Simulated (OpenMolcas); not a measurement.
# r2SCANh/ANO-RCC-VDZP (DKH4) run of H2Se (SMILES [SeH2])

Aim: the vertical electron affinity of H2Se at r2SCANh/ANO-RCC-VDZP (DKH4), from 2 runs. 

Program for the calculation: OpenMolcas 26.06.

**What was measured.**

From NIST CCCBDB, for the gas: dipole moment 0.63 D.

How close the calculation comes is told below.

**1. The structure to begin with**

H2Se has 3 atoms, charge 0, and is taken as a singlet. SMILES: `[SeH2]`. The shape is that of a PBE0-D4/def2-TZVP optimisation.

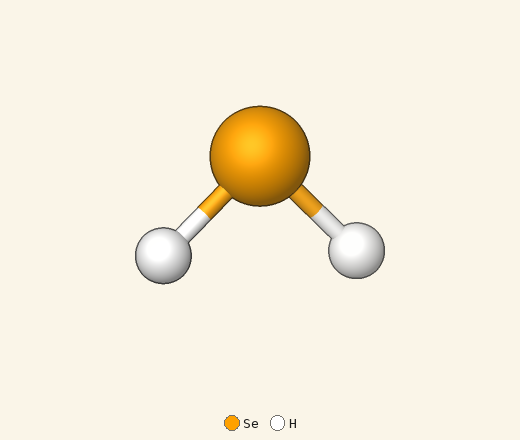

Viewed from a chosen angle; selenium orange, hydrogen white.

**2. Energy and forces at r2SCANh/ANO-RCC-VDZP (DKH4)**

File coord.xyz:

```xyz
3

Se     0.560660    -0.274700     0.280190
H      0.045430     1.091880     0.143880
H     -0.606090    -0.817190    -0.424060
```

File job.inp:

```
&GATEWAY
 Coord=coord.xyz
 Basis=ANO-RCC-VDZP
 Group=NoSym

&SEWARD
 Relativistic=R04O02
 Expert

&SCF
 KSDFT=HYB_MGGA_XC_R2SCANH
 PrOrbitals=1 1

&ALASKA
```

Launch:

```
$ export MOLCAS_MEM=1860
$ pymolcas job.inp > job.log
```

The log of the run:

```text
--- Start Module: gateway ---
[...]
--- Stop Module: gateway /rc=_RC_ALL_IS_WELL_ ---
[...]
 ###    WARNING:  EXPERT option is ON!                                       ###
 ###############################################################################
               SEWARD will generate:
[...]
      Basis functions           37
[...]
--- Start Module: scf ---
[...]
       Convergence after   9 Iterations
[...]
::    Total KS-DFT energy                           -2431.1143683245
[...]
      Total spin, S                                     0.0000000000
[...]
      Total electronic charge=   36.000000
      Total            charge=   -0.000000
[...]
      Dipole Moment (debye):
      Origin of the operator (angstrom)=    0.5400   -0.2646    0.2699
                   X= -5.9560E-01               Y=  2.9181E-01               Z= -2.9765E-01           Total=  7.2697E-01
      Quadrupole Moment (debye*angstrom):
[...]
--- Stop Module: scf /rc=_RC_ALL_IS_WELL_ ---
[...]
--- Start Module: alaska ---
[...]
 *              Molecular gradients               *
 **************************************************
  Irreducible representation: a
 ------------------------------------------------------------------------------------------
                              X                       Y                       Z
 ------------------------------------------------------------------------------------------
  SE1              -2.95019085424109E-03    1.44038638119248E-03   -1.47489223417718E-03
  H2                1.22831266380263E-03   -1.43676592237174E-03    5.23033601775413E-04
  H3                1.72187819041625E-03   -3.62045877766448E-06    9.51858632399993E-04
 ------------------------------------------------------------------------------------------
--- Stop Module: alaska /rc=_RC_ALL_IS_WELL_ ---
[...]
```

Wall time 7.5 s (1 thread of Arm Neoverse V1, shared host); peak memory 0.41 GiB.

**3. The doublet anion, same level**

coord.xyz is that of step 2.

File job.inp:

```
>>> EXPORT MOLCAS_PRINT=2

&GATEWAY
 COORD=coord.xyz
 BASIS=ANO-RCC-VDZP
 GROUP=NoSym

&SEWARD
 RELATIVISTIC=R04O02
 EXPERT

&SCF
 UHF
 CHARGE=-1
 SPIN=2
 KSDFT=HYB_MGGA_XC_R2SCANH
 PRORBITALS=1 1

&ALASKA
```

Launch:

```
$ export MOLCAS_MEM=1860
$ pymolcas job.inp > job.log
```

The log of the run:

```text
--- Start Module: gateway ---
[...]
--- Stop Module: gateway /rc=_RC_ALL_IS_WELL_ ---
[...]
 ###    WARNING:  EXPERT option is ON!                                       ###
 ###############################################################################
               SEWARD will generate:
[...]
      Basis functions           37
[...]
--- Start Module: scf ---
[...]
       Convergence after  14 Iterations
[...]
::    Total KS-DFT energy                           -2431.0675760526
[...]
      Total spin, S                                     0.5013261351
[...]
      Total electronic charge=   37.000000
      Total            charge=   -1.000000
[...]
      Dipole Moment (debye):
      Origin of the operator (angstrom)=    0.5400   -0.2646    0.2699
                   X=  1.1342E+00               Y= -5.5574E-01               Z=  5.6682E-01           Total=  1.3844E+00
      Center of Charge (angstrom)
[...]
--- Stop Module: scf /rc=_RC_ALL_IS_WELL_ ---
[...]
--- Start Module: alaska ---
[...]
 *              Molecular gradients               *
 **************************************************
  Irreducible representation: a
 ------------------------------------------------------------------------------------------
                              X                       Y                       Z
 ------------------------------------------------------------------------------------------
  SE1              -1.27647624631739E-01    6.25333632476308E-02   -6.37920367765474E-02
  H2                3.36794259431827E-02   -1.19584837508782E-01    5.61981160527958E-03
  H3                9.39681986885654E-02    5.70514742611858E-02    5.81722251712593E-02
 ------------------------------------------------------------------------------------------
--- Stop Module: alaska /rc=_RC_ALL_IS_WELL_ ---
[...]
```

Run time: 9.3 s. Hardware: 1 thread of Arm Neoverse V1, shared host; peak memory 0.41 GiB.

**4. Results**

At r2SCANh/ANO-RCC-VDZP (DKH4):

| quantity | value |
| --- | --- |
| singlet H2Se: total energy | -2431.11437 Eh |
| singlet H2Se: dipole moment | 0.73 D |
| singlet H2Se: HOMO energy | -6.56 eV |
| singlet H2Se: LUMO energy | -0.13 eV |
| singlet H2Se: HOMO–LUMO gap | 6.43 eV |
| singlet H2Se: largest force on an atom | 0.185 eV/Å |
| doublet anion: total energy | -2431.06758 Eh |
| doublet anion: HOMO energy (highest over α and β) | 2.90 eV |
| doublet anion: LUMO energy (lowest over α and β) | 4.62 eV |
| doublet anion: ⟨S²⟩ | 0.753 |
| vertical electron affinity (to the doublet anion) | -1.273 eV |

What this shows: This program's gradients are faulty for this kind of reference, so any forces in the log (doublet anion) can't be trusted; the energy can. The anion lies 1.27 eV (123 kJ/mol) above the neutral: the electron isn't bound at this level, and such a value depends on the basis. Without diffuse functions anions come out too high. At r2SCANh/ANO-RCC-VDZP: The measured dipole moment is 0.63 D (NIST CCCBDB); the computed value is 0.10 D (15 %) too high. The HOMO (doublet anion) lies at positive energy, 2.90 eV; only total energies tell whether the electron is bound.
